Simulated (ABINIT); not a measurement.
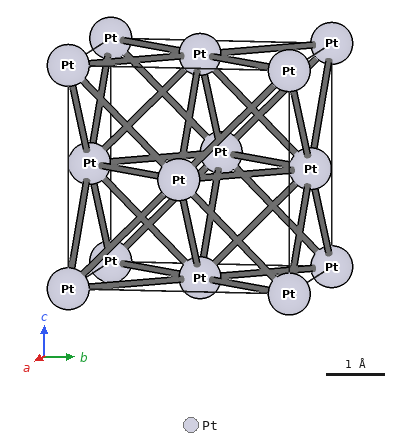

Fig. 1: The input geometry (ball-and-stick view of the cell 4 times as large as that of the calculation, set on its symmetry axes, seen slightly off an axis). An atom can appear more than once, as a periodic image. Near neighbours in the periodic cell (some may lie outside the picture): Pt has 12 Pt at 2.77 Å.

**Positron calculation of Pt (part 1 of 2)**

Pt (1 atom in the cell), computed with Kohn-Sham DFT of a periodic cell, PBEsol, JTH PAW PBE v2.0, no spin polarisation (ABINIT 10.8.3).

The structure derives from an entry of the Crystallography Open Database.

## Output
```
.Version 10.8.3 of ABINIT
 DATASET    1 : space group Fm -3 m (#225); Bravais cF (face-center cubic)
================================================================================
 Values of the parameters that define the memory need for DATASET  1.
     intxc =       0    ionmov =       0      iscf =      17    lmnmax =      18
     lnmax =       6     mgfft =      18  mpssoang =       3    mqgrid =    3001
     natom =       1  nloc_mem =       2    nspden =       1   nspinor =       1
    nsppol =       1      nsym =      48    n1xccc =       1    ntypat =       1
    occopt =       3   xclevel =       2
       mpw =         208          nfft =        5832          nkpt =          29
 PAW method is used; the additional fine FFT grid is defined by:
   mgfftf=        24    nfftf =     13824
================================================================================
================================================================================

 DATASET    2 : space group Fm -3 m (#225); Bravais cF (face-center cubic)
================================================================================
 Values of the parameters that define the memory need for DATASET  2.
     intxc =       0    ionmov =       0      iscf =      17    lmnmax =      18
     lnmax =       6     mgfft =      18  mpssoang =       3    mqgrid =    3001
     natom =       1  nloc_mem =       2    nspden =       1   nspinor =       1
    nsppol =       1      nsym =      48    n1xccc =       1    ntypat =       1
    occopt =       2   xclevel =       2
       mpw =          91          nfft =        5832          nkpt =           1
 PAW method is used; the additional fine FFT grid is defined by:
   mgfftf=        24    nfftf =     13824
================================================================================
================================================================================

--------------------------------------------------------------------------------
------------- Echo of variables that govern the present computation ------------
--------------------------------------------------------------------------------
 -outvars: echo values of preprocessed input variables --------
            acell      1.8897261259E+00  1.8897261259E+00  1.8897261259E+00 Bohr
              amu      1.95080000E+02
             ecut      1.20000000E+01 Hartree
           getden1          0
           getden2          1
              ixc     -116133
           jdtset        1    2
           kptopt1          1
           kptopt2          0
         kptrlatt        8    0    0      0    8    0      0    0    8
          kptrlen1     4.19236705E+01
          kptrlen2     3.00000000E+01
            natom           1
            nband1          9
            nband2          1
           ndtset           2
            ngfft          18      18      18
          ngfftdg          24      24      24
             nkpt1         29
             nkpt2          1
            nline1          4
            nline2         10
           nnsclo1          0
           nnsclo2          2
            nstep          80
             nsym          48
           ntypat           1
           occopt1          3
           occopt2          2
        optforces1          2
        optforces2          0
        optstress1          1
        optstress2          0
        pawecutdg      2.40000000E+01 Hartree
         positron1          0
         positron2          1
           prtden1          1
           prtden2          0
        prtebands           0
           prteig           0
            prtwf           0
            rprim      0.0000000000E+00  1.9609000000E+00  1.9609000000E+00
                       1.9609000000E+00  0.0000000000E+00  1.9609000000E+00
                       1.9609000000E+00  1.9609000000E+00  0.0000000000E+00
           shiftk1     0.00000000E+00  0.00000000E+00  0.00000000E+00
           shiftk2     5.00000000E-01  5.00000000E-01  5.00000000E-01
          spgroup         225
           toldfe1     0.00000000E+00 Hartree
           toldfe2     1.00000000E-07 Hartree
           tolvrs1     1.00000000E-10
           tolvrs2     0.00000000E+00
           tsmear1     4.99790782E-03 Hartree
           tsmear2     1.00000000E-02 Hartree
            typat      1
           useylm           1
            znucl       78.00000

================================================================================

 chkinp: Checking input parameters for consistency, jdtset=   1.

 chkinp: Checking input parameters for consistency, jdtset=   2.

================================================================================
== DATASET  1 ==================================================================

--- !DatasetInfo
iteration_state: {dtset: 1, }
dimensions: {natom: 1, nkpt: 29, mband: 9, nsppol: 1, nspinor: 1, nspden: 1, mpw: 208, }
cutoff_energies: {ecut:  12.0, pawecutdg:  24.0, }
electrons: {nelect:   1.00000000E+01, charge:   0.00000000E+00, occopt:   3.00000000E+00, tsmear:   4.99790782E-03, }
meta: {optdriver: 0, ionmov: 0, optcell: 0, iscf: 17, paral_kgb: 0, }
...

 Real(R)+Recip(G) space primitive vectors, cartesian coordinates (Bohr,Bohr^-1):
 R(1)=  0.0000000  3.7055640  3.7055640  G(1)= -0.1349322  0.1349322  0.1349322
 R(2)=  3.7055640  0.0000000  3.7055640  G(2)=  0.1349322 -0.1349322  0.1349322
 R(3)=  3.7055640  3.7055640  0.0000000  G(3)=  0.1349322  0.1349322 -0.1349322
 Unit cell volume ucvol=  1.0176371E+02 bohr^3
 Angles (23,13,12)=  6.00000000E+01  6.00000000E+01  6.00000000E+01 degrees

 Coarse grid specifications (used for wave-functions):

 getcut: wavevector=  0.0000  0.0000  0.0000  ngfft=  18  18  18
         ecut(hartree)=     12.000   => boxcut(ratio)=   2.20945

 getcut : COMMENT -
  Note that boxcut > 2.2 ; recall that boxcut=Gcut(box)/Gcut(sphere) = 2
  is sufficient for exact treatment of convolution.
  Such a large boxcut is a waste : you could raise ecut
  e.g. ecut=   14.644978 Hartrees makes boxcut=2

 Fine grid specifications (used for densities):

 getcut: wavevector=  0.0000  0.0000  0.0000  ngfft=  24  24  24
         ecut(hartree)=     24.000   => boxcut(ratio)=   2.07669

--- Pseudopotential description ------------------------------------------------
- pspini: atom type   1  psp file is ./Pt.GGA_PBE-JTH.xml
 Pseudopotential format is: paw10
 basis_size (lnmax)=  6 (lmn_size= 18), orbitals=   0   0   1   1   2   2
 Spheres core radius: rc_sph= 2.51621648
 Shapefunction is SIN type: shapef(r)=[sin(pi*r/rshp)/(pi*r/rshp)]**2
 Radius for shape functions =  2.25451594
 Compensation charge density is not taken into account in XC energy/potential

   3.18926860E+02                                ecore*ucvol(ha*bohr**3)
--------------------------------------------------------------------------------

================================================================================

--- !BeginCycle
iteration_state: {dtset: 1, }
solver: {iscf: 17, nstep: 80, nline: 4, wfoptalg: 10, }
tolerances: {tolvrs: 1.00E-10, }
...

     iter   Etot(hartree)      deltaE(h)  residm     nres2
 ETOT  1  -26.972655259965    -2.697E+01 3.197E-01 5.503E+00
 ETOT  2  -27.098132251473    -1.255E-01 4.020E-02 2.778E+00
 ETOT  3  -27.068618656810     2.951E-02 1.076E-02 3.368E-01
 ETOT  4  -27.068945907178    -3.273E-04 5.208E-03 1.694E-01
 ETOT  5  -27.068046540113     8.994E-04 9.024E-04 3.214E-02
 ETOT  6  -27.068105997584    -5.946E-05 8.325E-04 1.994E-02
 ETOT  7  -27.068105533843     4.637E-07 3.157E-04 1.217E-02
 ETOT  8  -27.068081170011     2.436E-05 1.986E-04 4.848E-03
 ETOT  9  -27.068072979054     8.191E-06 1.587E-04 1.684E-03
 ETOT 10  -27.068070122850     2.856E-06 9.392E-05 6.046E-04
 ETOT 11  -27.068068278985     1.844E-06 9.269E-05 1.888E-04
 ETOT 12  -27.068067878222     4.008E-07 5.568E-05 3.275E-05
 ETOT 13  -27.068067770431     1.078E-07 5.229E-05 7.578E-08
 ETOT 14  -27.068067816586    -4.616E-08 3.220E-05 6.477E-07
 ETOT 15  -27.068067820242    -3.656E-09 3.003E-05 1.325E-06
 ETOT 16  -27.068067822136    -1.894E-09 1.897E-05 1.772E-06
 ETOT 17  -27.068067822093     4.319E-11 1.758E-05 1.711E-06
 ETOT 18  -27.068067829464    -7.372E-09 1.130E-05 3.018E-06
 ETOT 19  -27.068067827959     1.505E-09 1.043E-05 2.852E-06
 ETOT 20  -27.068067825588     2.371E-09 1.055E-05 2.446E-06
 ETOT 21  -27.068067812534     1.305E-08 6.215E-06 8.642E-09
 ETOT 22  -27.068067814702    -2.168E-09 1.016E-05 2.662E-07
 ETOT 23  -27.068067814793    -9.082E-11 5.242E-06 2.808E-07
 ETOT 24  -27.068067814584     2.087E-10 9.237E-06 2.320E-07
 ETOT 25  -27.068067813925     6.594E-10 4.784E-06 1.208E-07
 ETOT 26  -27.068067814486    -5.616E-10 8.162E-06 2.803E-07
 ETOT 27  -27.068067813675     8.112E-10 4.151E-06 6.441E-08
 ETOT 28  -27.068067813937    -2.621E-10 7.202E-06 1.141E-07
 ETOT 29  -27.068067813760     1.770E-10 3.585E-06 5.162E-08
 ETOT 30  -27.068067813820    -5.949E-11 6.542E-06 6.877E-08
 ETOT 31  -27.068067813740     8.008E-11 3.223E-06 4.287E-10
 ETOT 32  -27.068067813812    -7.286E-11 6.112E-06 1.661E-09
 ETOT 33  -27.068067813770     4.243E-11 3.005E-06 2.942E-11

 At SCF step   33       nres2   =  2.94E-11 < tolvrs=  1.00E-10 =>converged.

 Cartesian components of stress tensor (hartree/bohr^3)
  sigma(1 1)=  7.16994723E-05  sigma(3 2)=  0.00000000E+00
  sigma(2 2)=  7.16994723E-05  sigma(3 1)=  0.00000000E+00
  sigma(3 3)=  7.16994723E-05  sigma(2 1)=  0.00000000E+00

--- !ResultsGS
iteration_state: {dtset: 1, }
comment   : Summary of ground state results
lattice_vectors:
- [  0.0000000,   3.7055640,   3.7055640, ]
- [  3.7055640,   0.0000000,   3.7055640, ]
- [  3.7055640,   3.7055640,   0.0000000, ]
lattice_lengths: [   5.24046,    5.24046,    5.24046, ]
lattice_angles: [ 60.000,  60.000,  60.000, ] # degrees, (23, 13, 12)
lattice_volume:   1.0176371E+02
convergence: {deltae:  4.243E-11, res2:  2.942E-11, residm:  3.005E-06, diffor: null, }
etotal    :  -2.70680678E+01
entropy   :   0.00000000E+00
fermie    :   3.34591757E-01
cartesian_stress_tensor: # hartree/bohr^3
- [  7.16994723E-05,   0.00000000E+00,   0.00000000E+00, ]
- [  0.00000000E+00,   7.16994723E-05,   0.00000000E+00, ]
- [  0.00000000E+00,   0.00000000E+00,   7.16994723E-05, ]
pressure_GPa:  -2.1095E+00
xred      :
- [  0.0000E+00,   0.0000E+00,   0.0000E+00, Pt]
cartesian_forces: # hartree/bohr
- [ -0.00000000E+00,  -0.00000000E+00,  -0.00000000E+00, ]
force_length_stats: {min:   0.00000000E+00, max:   0.00000000E+00, mean:   0.00000000E+00, }
...

 Integrated electronic density in atomic spheres:
 ------------------------------------------------
 Atom  Sphere_radius  Integrated_density
    1        2.51622          8.58246893

================================================================================

 ----iterations are completed or convergence reached----

 Mean square residual over all n,k,spin=   12.591E-09; max=  30.050E-07
 reduced coordinates (array xred) for    1 atoms
       0.000000000000      0.000000000000      0.000000000000
 rms dE/dt=  0.0000E+00; max dE/dt=  0.0000E+00; dE/dt below (all hartree)
    1       0.000000000000      0.000000000000      0.000000000000

 cartesian coordinates (angstrom) at end:
    1      0.00000000000000     0.00000000000000     0.00000000000000

 cartesian forces (hartree/bohr) at end:
    1     -0.00000000000000    -0.00000000000000    -0.00000000000000
 frms,max,avg= 0.0000000E+00 0.0000000E+00   0.000E+00  0.000E+00  0.000E+00 h/b
```

Command: `abinit run.abi > log 2>&1`.
